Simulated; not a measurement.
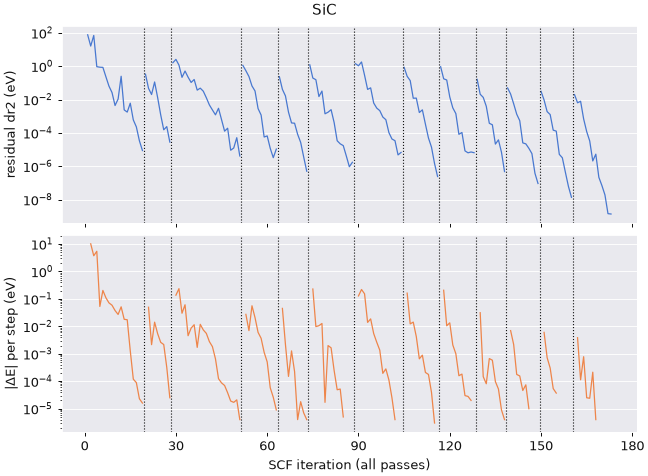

The plot shows the SCF iterations of a calculation: density residual dr2, step-to-step change of the Harris–Foulkes energy. Each stretch between dotted lines is the SCF of one geometry step of a relaxation. Energy differences below 3 × 10⁻⁶ eV aren't drawn. dr2 is the charge part; the magnetisation has a residual of its own.

Program: an electronic-structure code.

```
crystal:
  lattice:
    - [11.6, 0.0, 0.0]
    - [0.0, 12.4, 0.0]
    - [0.0, 0.0, 12.3]
  atoms:
    - { symbol: Si, position: [0.3674153494, 0.428390783, 0.4228852704], spin: 0.4 }
    - { symbol: Si, position: [0.6325846506, 0.428390783, 0.4228852704], spin: 0.4 }
    - { symbol: Si, position: [0.5, 0.6432184341, 0.4228852704], spin: 0.4 }
    - { symbol: Si, position: [0.5, 0.3567815659, 0.6280763999], spin: 0.4 }
    - { symbol: Si, position: [0.3674153494, 0.571609217, 0.6280763999], spin: 0.4 }
    - { symbol: Si, position: [0.6325846506, 0.571609217, 0.6280763999], spin: 0.4 }
    - { symbol: C, position: [0.3674153494, 0.428390783, 0.5771147296], spin: 0.4 }
    - { symbol: C, position: [0.6325846506, 0.428390783, 0.5771147296], spin: 0.4 }
    - { symbol: C, position: [0.5, 0.6432184341, 0.5771147296], spin: 0.4 }
    - { symbol: C, position: [0.5, 0.3567815659, 0.3719236001], spin: 0.4 }
    - { symbol: C, position: [0.3674153494, 0.571609217, 0.3719236001], spin: 0.4 }
    - { symbol: C, position: [0.6325846506, 0.571609217, 0.3719236001], spin: 0.4 }
basis:
  ecutwfc: 420
kpoints:
  mp_grid: { grid: [1, 1, 1] }
hamiltonian:
  xc: pbesol
scf:
  occupations: { method: gaussian, width: 0.05 }
output:
  forces: true
  eigenvalues: true
  populations: true
  write_density: true
  write_potential: true
  elf: true
  volumetric_format: npy
magnetization:
  spin_polarized: true
relax:
  adjacent_minimum: "off"
  f_tol: 0.03
  max_steps: 40
```

Command:
```bash
dft run input.yaml --threads 4 --pin off --max-ram 11264MiB --backend cpu --events-out ev --progress --plain --runs-dir out
```

Question: Was self-consistency reached?

Answer: Converged, in 173 iterations in all. There are 13 passes, of 9 to 23 iterations. In pass 3, the residual falls unevenly and jumps up by a factor of two or more 3 times on the way down. The program keeps the magnetisation out of the quasi-Newton mixer until iteration 10 and then restarts the mixer with it. The relaxation met its thresholds.

The PBEsol relaxation behind this (12 atoms in its input) took 2 min on 4 threads of Arm Neoverse V1, with a peak memory of 1.3 GiB. The host was shared, and the program was a development build.
